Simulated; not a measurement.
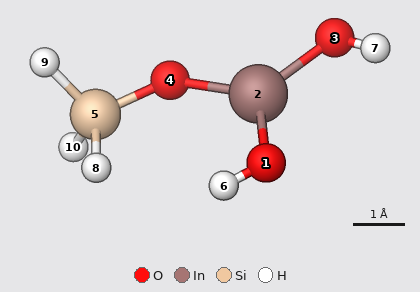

Fig. 1: The starting structure (ball-and-stick view, seen at a tilt; atoms are numbered from 1 in the order of the input). Sticks mark near contacts.

InSiH₅O₃: molecular dynamics

System: InSiH₅O₃.
Method: RKS BLYP-d3bjatm/def2-SVP.

The geometry comes from this level: PBE0-D4/def2-TZVP. Figures and captions count atoms from 1; the log counts them from 0 in places.

### Input
```yaml
crystal:
  periodic: [false, false, false]
  atoms:
    - {symbol: O, position_ang: [-1.056423, 0.733843, 1.960806]}
    - {symbol: In, position_ang: [0.601816, 0.011645, 1.171422]}
    - {symbol: O, position_ang: [2.218010, -0.344967, 2.220422]}
    - {symbol: O, position_ang: [0.652134, -0.374482, -0.758377]}
    - {symbol: Si, position_ang: [-0.425615, -0.224739, -1.970235]}
    - {symbol: H, position_ang: [-1.745884, 0.845573, 1.300085]}
    - {symbol: H, position_ang: [2.095266, -0.126097, 3.148185]}
    - {symbol: H, position_ang: [-1.725619, 0.321319, -1.466317]}
    - {symbol: H, position_ang: [0.085094, 0.705561, -3.012710]}
    - {symbol: H, position_ang: [-0.698780, -1.547645, -2.593292]}
basis:
  gaussian: {orbitals: def2-SVP}
hamiltonian: {xc: {name: BLYP}, dispersion: d3bjatm}
md: {timestep: 1 fs, n_steps: 20, ensemble: nvt_nose_hoover, temperature: 1000, initial_velocities: maxwell_boltzmann, seed: 628}
```

Machine: 4 threads of Intel Xeon, 15 GiB of memory available, shared host.

Command:
```bash
dft run in.yaml --threads 4 --pin off --events-out ev --progress --plain --max-ram 10444MiB
```

### Log
```
Functional definition: BLYP
  name "BLYP"
  cite "Becke, Phys. Rev. A 38, 3098 (1988) doi:10.1103/PhysRevA.38.3098"
  cite "Lee, Yang & Parr, Phys. Rev. B 37, 785 (1988) doi:10.1103/PhysRevB.37.785"
  parameter beta = 0.0042
  parameter a = 0.04918
  parameter b = 0.132
  parameter c = 0.2533
  parameter d = 0.349
  exchange = b88_x(beta = beta)
  correlation = lyp_c(a = a, b = b, c = c, d = d)
1231 factors; their error is unknown
mean field evaluation 1: about -19244.2432 eV, gradient 1.1e2 eV
mean field evaluation 2: about -19104.1421 eV, gradient 2.6e2 eV
mean field evaluation 4: about -19262.2090 eV, gradient 4.1e1 eV
mean field evaluation 8: about -19265.6304 eV, gradient 3.4e-1 eV
mean field evaluation 16: about -19265.5803 eV, gradient 4.0e-5 eV
mean field -19265.58029406 eV, -707.9970171273 hartree, gradient 4.0e-5 eV, S^2 0.000000; 0 other end points of the search recorded, 0 dependent functions left out
the calculation of the forces begins
reference -19265.58069983 eV, -707.9970320390 hartree; 32, 32 occupied and 79, 79 virtual orbitals, 1231 factors
md step     0: t =     0.00 fs  T =  1000.0 K  F+E_penalty+E_count = -19265.99249068 eV  E_kin = 1.034080 eV  conserved = -19264.95841069 eV  (28 SCF iters)
these checks for a lower state are left out or cut short: starts, cluster_reference, orbital_swaps, neighbouring_geometries, increment
1231 factors; their error is unknown
mean field -19265.57356914 eV, -707.9967699910 hartree, gradient 1.5e-5 eV, S^2 0.000000; 0 other end points of the search recorded, 0 dependent functions left out
[... from here on the field's lines of each further geometry are left out, up to the last ...]
md step     1: t =     1.00 fs  T =   993.2 K  F+E_penalty+E_count = -19265.98609691 eV  E_kin = 1.027006 eV  conserved = -19264.95909129 eV  (32 SCF iters, 3 dispersion substeps)
md step     2: t =     2.00 fs  T =   922.0 K  F+E_penalty+E_count = -19265.90820884 eV  E_kin = 0.953371 eV  conserved = -19264.95484122 eV  (32 SCF iters, 3 dispersion substeps)
md step     3: t =     3.00 fs  T =   841.5 K  F+E_penalty+E_count = -19265.82140948 eV  E_kin = 0.870167 eV  conserved = -19264.95126319 eV  (32 SCF iters, 3 dispersion substeps)
md step     4: t =     4.00 fs  T =   800.9 K  F+E_penalty+E_count = -19265.78017525 eV  E_kin = 0.828243 eV  conserved = -19264.95199449 eV  (32 SCF iters, 3 dispersion substeps)
md step     5: t =     5.00 fs  T =   791.2 K  F+E_penalty+E_count = -19265.77400925 eV  E_kin = 0.818198 eV  conserved = -19264.95594643 eV  (31 SCF iters, 3 dispersion substeps)
md step     6: t =     6.00 fs  T =   759.3 K  F+E_penalty+E_count = -19265.74328780 eV  E_kin = 0.785205 eV  conserved = -19264.95832310 eV  (31 SCF iters, 3 dispersion substeps)
md step     7: t =     7.00 fs  T =   676.0 K  F+E_penalty+E_count = -19265.65334850 eV  E_kin = 0.699006 eV  conserved = -19264.95471587 eV  (31 SCF iters, 3 dispersion substeps)
md step     8: t =     8.00 fs  T =   584.2 K  F+E_penalty+E_count = -19265.55370093 eV  E_kin = 0.604102 eV  conserved = -19264.95013192 eV  (32 SCF iters, 3 dispersion substeps)
md step     9: t =     9.00 fs  T =   537.0 K  F+E_penalty+E_count = -19265.50638862 eV  E_kin = 0.555310 eV  conserved = -19264.95180160 eV  (32 SCF iters, 3 dispersion substeps)
md step    10: t =    10.00 fs  T =   522.3 K  F+E_penalty+E_count = -19265.49305485 eV  E_kin = 0.540076 eV  conserved = -19264.95393185 eV  (32 SCF iters, 3 dispersion substeps)
md step    11: t =    11.00 fs  T =   515.3 K  F+E_penalty+E_count = -19265.48413412 eV  E_kin = 0.532866 eV  conserved = -19264.95249733 eV  (32 SCF iters, 3 dispersion substeps)
md step    12: t =    12.00 fs  T =   531.1 K  F+E_penalty+E_count = -19265.49835385 eV  E_kin = 0.549179 eV  conserved = -19264.95073636 eV  (32 SCF iters, 3 dispersion substeps)
md step    13: t =    13.00 fs  T =   591.3 K  F+E_penalty+E_count = -19265.56120554 eV  E_kin = 0.611502 eV  conserved = -19264.95167571 eV  (32 SCF iters, 3 dispersion substeps)
md step    14: t =    14.00 fs  T =   681.6 K  F+E_penalty+E_count = -19265.65774333 eV  E_kin = 0.704806 eV  conserved = -19264.95542859 eV  (32 SCF iters, 3 dispersion substeps)
md step    15: t =    15.00 fs  T =   750.2 K  F+E_penalty+E_count = -19265.73129220 eV  E_kin = 0.775736 eV  conserved = -19264.95868026 eV  (32 SCF iters, 3 dispersion substeps)
md step    16: t =    16.00 fs  T =   758.4 K  F+E_penalty+E_count = -19265.73679257 eV  E_kin = 0.784222 eV  conserved = -19264.95640247 eV  (32 SCF iters, 3 dispersion substeps)
md step    17: t =    17.00 fs  T =   737.1 K  F+E_penalty+E_count = -19265.70893348 eV  E_kin = 0.762176 eV  conserved = -19264.95132845 eV  (30 SCF iters, 3 dispersion substeps)
md step    18: t =    18.00 fs  T =   743.5 K  F+E_penalty+E_count = -19265.71620731 eV  E_kin = 0.768889 eV  conserved = -19264.95266387 eV  (31 SCF iters, 3 dispersion substeps)
md step    19: t =    19.00 fs  T =   765.7 K  F+E_penalty+E_count = -19265.74231738 eV  E_kin = 0.791846 eV  conserved = -19264.95664659 eV  (31 SCF iters, 3 dispersion substeps)
the calculation of the forces begins
reference -19265.32328238 eV, -707.9875721224 hartree; 32, 32 occupied and 79, 79 virtual orbitals, 1231 factors
1231 factors; their error is unknown
mean field evaluation 192: about -19265.3229 eV, gradient 8.3e-3 eV
mean field -19265.32287172 eV, -707.9875570308 hartree, gradient 1.6e-5 eV, S^2 0.000000; 1 other end points of the search recorded, 0 dependent functions left out
the calculation of the forces begins
reference -19265.32328238 eV, -707.9875721224 hartree; 32, 32 occupied and 79, 79 virtual orbitals, 1231 factors
md step    20: t =    20.00 fs  T =   755.4 K  F+E_penalty+E_count = -19265.73084761 eV  E_kin = 0.781161 eV  conserved = -19264.95673724 eV  (31 SCF iters, 3 dispersion substeps)
```

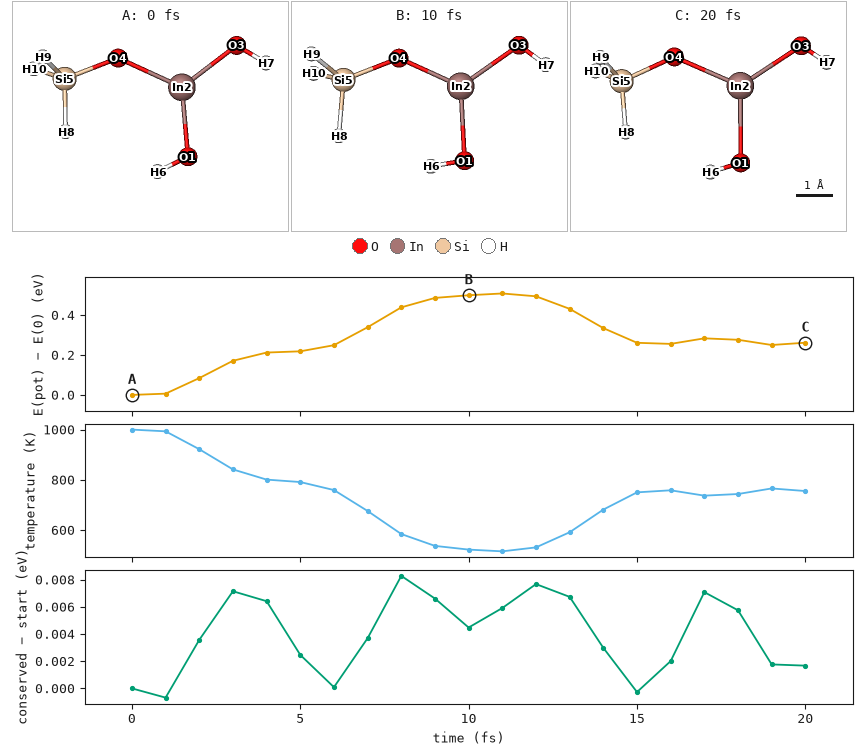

Fig. 2: Frames of the molecular dynamics (ball-and-stick, seen on its broad side) above the curves, on which the letters mark them. The trajectory kept here has 21 frames over 20 fs. The temperature starts at 1000 K, ranges from 515 to 1000 K and averages 668 K over the second half. The potential energy ends 0.262 eV above its first value. The conserved quantity stays within 0.009 eV. After an unweighted best fit of the last frame on the first, the root-mean-square displacement is 0.26 Å, and H6 has moved furthest (0.47 Å).

```
Total energy: -19265.73125828 eV, -708.0025649600 hartree
Atom 0 at    -1.271027     0.708719     1.907227 Å, force     0.728008    -0.911839    -0.944718 eV/Å
Atom 1 at     0.650850     0.041868     1.155854 Å, force    -0.622745    -0.066799     1.135636 eV/Å
Atom 2 at     2.256745    -0.474729     2.419878 Å, force    -0.914144     0.727119    -0.623440 eV/Å
Atom 3 at     0.631823    -0.482510    -0.797718 Å, force     0.490901     0.178923     0.636393 eV/Å
Atom 4 at    -0.509725    -0.192141    -1.973061 Å, force     0.347864    -0.780579     0.218885 eV/Å
Atom 5 at    -1.924139     0.198890     1.335150 Å, force     0.675723     0.561251     0.494468 eV/Å
Atom 6 at     2.206904     0.228094     3.113325 Å, force     0.082766    -0.286170    -0.026661 eV/Å
Atom 7 at    -1.688186     0.525974    -1.446589 Å, force    -0.564636     0.050712     0.170503 eV/Å
Atom 8 at     0.048703     0.659460    -3.016624 Å, force     0.245491     0.390563    -0.703234 eV/Å
Atom 9 at    -0.761206    -1.591569    -2.448233 Å, force    -0.469228     0.136819    -0.357833 eV/Å
Dipole moment:    -0.115223     0.190264     0.049204 e Å
```

### Trajectory as extended XYZ (Å, eV, eV/Å), 10 of the 21 frames kept, from step=0 to step=20
```
10
Properties=species:S:1:pos:R:3:forces:R:3 step=0 time_fs=0.0 energy=-19265.99249 temperature=1000.0
O    -1.0564    0.7338    1.9608   -0.2935   0.3088   1.0887
In    0.6018    0.0116    1.1714   -0.0583   0.0425   0.1162
O     2.2180   -0.3450    2.2204    1.0840  -0.4288  -0.2895
O     0.6521   -0.3745   -0.7584    0.9504  -0.3449  -0.0495
Si   -0.4256   -0.2247   -1.9702   -0.6492   0.0796  -0.7825
H    -1.7459    0.8456    1.3001   -0.6081   0.0897  -0.6288
H     2.0953   -0.1261    3.1482   -0.1603   0.2148   0.8377
H    -1.7256    0.3213   -1.4663   -0.2586   0.1031   0.0686
H     0.0851    0.7056   -3.0127    0.0634   0.1601  -0.2163
H    -0.6988   -1.5476   -2.5933   -0.0699  -0.2249  -0.1447
10
Properties=species:S:1:pos:R:3:forces:R:3 step=2 time_fs=2.0 energy=-19265.90821 temperature=922.0
O    -1.0779    0.7333    1.9619   -1.6043   0.2739  -0.8085
In    0.6070    0.0139    1.1663   -0.1209   0.2360   1.0126
O     2.2219   -0.3604    2.2381    0.6988  -0.0318   0.7957
O     0.6515   -0.3843   -0.7351    0.4786  -0.2486  -1.2331
Si   -0.4316   -0.2127   -1.9693   -0.2355  -1.2453   0.0017
H    -1.7782    0.7554    1.2255    0.9807   0.0025   1.0898
H     2.0933   -0.0630    3.1712    0.0052  -0.1219  -0.3744
H    -1.7377    0.2432   -1.5069   -0.7613   0.5709   0.4021
H     0.0416    0.6158   -3.0434    0.4874   0.8919  -0.7674
H    -0.7433   -1.5362   -2.5747    0.0714  -0.3276  -0.1186
10
Properties=species:S:1:pos:R:3:forces:R:3 step=4 time_fs=4.0 energy=-19265.78017 temperature=800.9
O    -1.1029    0.7335    1.9613   -1.3777  -0.0675  -1.3465
In    0.6121    0.0162    1.1614   -0.1677   0.4386   1.9356
O     2.2275   -0.3760    2.2576    0.3296   0.3503   1.2691
O     0.6520   -0.3947   -0.7148    0.0537  -0.1806  -2.3316
Si   -0.4379   -0.2023   -1.9685   -0.1643  -1.8022   0.2134
H    -1.7771    0.6661    1.1890    1.0563   0.2055   1.4234
H     2.0913   -0.0044    3.1818    0.1197  -0.4289  -0.9928
H    -1.7773    0.1861   -1.5328   -0.6295   0.7498   0.4727
H     0.0158    0.5585   -3.1016    0.5427   0.9698  -0.6227
H    -0.7849   -1.5368   -2.5605    0.2371  -0.2348  -0.0206
10
Properties=species:S:1:pos:R:3:forces:R:3 step=7 time_fs=7.0 energy=-19265.65335 temperature=676.0
O    -1.1452    0.7333    1.9555    1.2332  -0.0077   0.6262
In    0.6197    0.0201    1.1555   -0.1525   0.6635   3.0472
O     2.2372   -0.3979    2.2915    0.0252  -0.0252  -0.3425
O     0.6528   -0.4112   -0.6955   -0.3833  -0.1222  -3.4105
Si   -0.4480   -0.1913   -1.9669   -0.5995  -1.5635  -0.4718
H    -1.7205    0.5455    1.2150   -1.1328  -0.0640  -0.8556
H     2.0958    0.0571    3.1398   -0.0003   0.0947   0.3904
H    -1.8713    0.1531   -1.5403    0.4635   0.6498   0.2200
H     0.0117    0.5350   -3.2207    0.1221   0.3056   0.6762
H    -0.8288   -1.5518   -2.5393    0.4243   0.0691   0.1205
10
Properties=species:S:1:pos:R:3:forces:R:3 step=9 time_fs=9.0 energy=-19265.50639 temperature=537.0
O    -1.1710    0.7330    1.9524    1.4201  -0.0844   0.3558
In    0.6247    0.0229    1.1528   -0.1468   0.7237   3.3889
O     2.2438   -0.4123    2.3139   -0.1806  -0.1735  -0.8996
O     0.6524   -0.4225   -0.6925   -0.5274  -0.0747  -3.6193
Si   -0.4556   -0.1866   -1.9665   -0.7860  -1.3638  -0.7568
H    -1.7191    0.4653    1.2113   -1.0862  -0.0965  -0.7197
H     2.0999    0.0980    3.1193   -0.0211   0.3351   0.8158
H    -1.9186    0.1629   -1.5332    0.9818   0.5423   0.0674
H     0.0175    0.5382   -3.2759   -0.0865   0.0115   1.2411
H    -0.8388   -1.5603   -2.5203    0.4327   0.1802   0.1264
10
Properties=species:S:1:pos:R:3:forces:R:3 step=11 time_fs=11.0 energy=-19265.48413 temperature=515.3
O    -1.1935    0.7324    1.9499    0.3165  -0.8651  -1.4494
In    0.6297    0.0259    1.1511   -0.1923   0.7028   3.3687
O     2.2500   -0.4271    2.3344   -0.5412   0.5598  -0.0592
O     0.6506   -0.4340   -0.6982   -0.5565   0.0063  -3.3974
Si   -0.4643   -0.1839   -1.9671   -0.7198  -1.2026  -0.6997
H    -1.7560    0.3834    1.1842    0.2410   0.6057   1.0111
H     2.1039    0.1492    3.1260    0.1725  -0.3269  -0.1409
H    -1.9292    0.1935   -1.5232    1.1055   0.4494  -0.0063
H     0.0203    0.5424   -3.2848   -0.1540  -0.0618   1.3299
H    -0.8325   -1.5623   -2.4966    0.3284   0.1324   0.0433
10
Properties=species:S:1:pos:R:3:forces:R:3 step=13 time_fs=13.0 energy=-19265.56121 temperature=591.3
O    -1.2151    0.7298    1.9441    0.1743  -1.1799  -1.8402
In    0.6346    0.0292    1.1507   -0.2564   0.5949   3.0468
O     2.2549   -0.4405    2.3547   -0.7869   1.0739   0.3272
O     0.6476   -0.4455   -0.7120   -0.4660   0.1154  -2.7686
Si   -0.4740   -0.1828   -1.9686   -0.4495  -1.1025  -0.3411
H    -1.7864    0.3235    1.1919    0.6005   0.8613   1.3582
H     2.1142    0.1886    3.1288    0.2724  -0.7760  -0.6383
H    -1.8984    0.2414   -1.5134    0.8466   0.3887   0.0070
H     0.0176    0.5447   -3.2438   -0.0715   0.0729   0.9540
H    -0.8139   -1.5596   -2.4714    0.1366  -0.0487  -0.1051
10
Properties=species:S:1:pos:R:3:forces:R:3 step=16 time_fs=16.0 energy=-19265.73679 temperature=758.4
O    -1.2457    0.7212    1.9284    2.0486   0.0095   0.2368
In    0.6417    0.0345    1.1518   -0.3749   0.3177   2.2355
O     2.2587   -0.4562    2.3859   -0.8135   0.2758  -0.9442
O     0.6411   -0.4622   -0.7446   -0.1256   0.2457  -1.3205
Si   -0.4895   -0.1840   -1.9715    0.0968  -1.3466   0.5330
H    -1.8031    0.2847    1.2815   -0.9664  -0.3886  -0.7475
H     2.1475    0.2000    3.0979    0.1044   0.1184   0.4766
H    -1.7997    0.3414   -1.4964   -0.1056   0.4018   0.1976
H     0.0118    0.5582   -3.1250    0.3329   0.6326  -0.3429
H    -0.7789   -1.5613   -2.4431   -0.1967  -0.2663  -0.3244
10
Properties=species:S:1:pos:R:3:forces:R:3 step=18 time_fs=18.0 energy=-19265.71621 temperature=743.5
O    -1.2609    0.7149    1.9175    2.2647   0.1901   0.3842
In    0.6464    0.0382    1.1536   -0.4956   0.1149   1.6507
O     2.2587   -0.4655    2.4045   -0.8421  -0.0802  -1.4173
O     0.6362   -0.4726   -0.7708    0.1837   0.2484  -0.2811
Si   -0.4998   -0.1871   -1.9728    0.3244  -1.4533   0.7226
H    -1.8468    0.2509    1.3231   -0.9990  -0.5718  -0.8766
H     2.1761    0.2059    3.0910    0.0498   0.5132   0.8538
H    -1.7329    0.4270   -1.4768   -0.6184   0.3623   0.2948
H     0.0212    0.5938   -3.0538    0.5005   0.8284  -0.9484
H    -0.7631   -1.5737   -2.4384   -0.3681  -0.1520  -0.3827
10
Properties=species:S:1:pos:R:3:forces:R:3 step=20 time_fs=20.0 energy=-19265.73085 temperature=755.4
O    -1.2710    0.7087    1.9072    0.7280  -0.9118  -0.9447
In    0.6509    0.0419    1.1559   -0.6227  -0.0668   1.1356
O     2.2567   -0.4747    2.4199   -0.9141   0.7271  -0.6234
O     0.6318   -0.4825   -0.7977    0.4909   0.1789   0.6364
Si   -0.5097   -0.1921   -1.9731    0.3479  -0.7806   0.2189
H    -1.9241    0.1989    1.3352    0.6757   0.5613   0.4945
H     2.2069    0.2281    3.1133    0.0828  -0.2862  -0.0267
H    -1.6882    0.5260   -1.4466   -0.5646   0.0507   0.1705
H     0.0487    0.6595   -3.0166    0.2455   0.3906  -0.7032
H    -0.7612   -1.5916   -2.4482   -0.4692   0.1368  -0.3578
```

### Summary

| quantity | value |
| --- | --- |
| outcome | finished |
| mean temperature over the second half | 668 K |
| trajectory | 20 steps, 20 fs |
| ensemble | nvt_nose_hoover |
| temperature in the input | 1000 K |
| time step | 1 fs |
| potential energy (last step) | −19265.7313 eV |
| mean-field energy (last step) | −19265.3233 eV |
| dispersion energy (last step) | −0.4080 eV |
| SCF solution under orbital rotations (last step) | stable |
| largest force (length of the vector) (last step) | 1.501 eV/Å |
| dipole moment (last step) | 1.09 D |
| wall time | 13 s (CPU time 47 s) |
| peak memory | 0.17 GiB |

### Notes

So short a trajectory is not equilibrated. The mean temperature stays far from the 1000 K of the thermostat over the second half: the run isn't equilibrated.
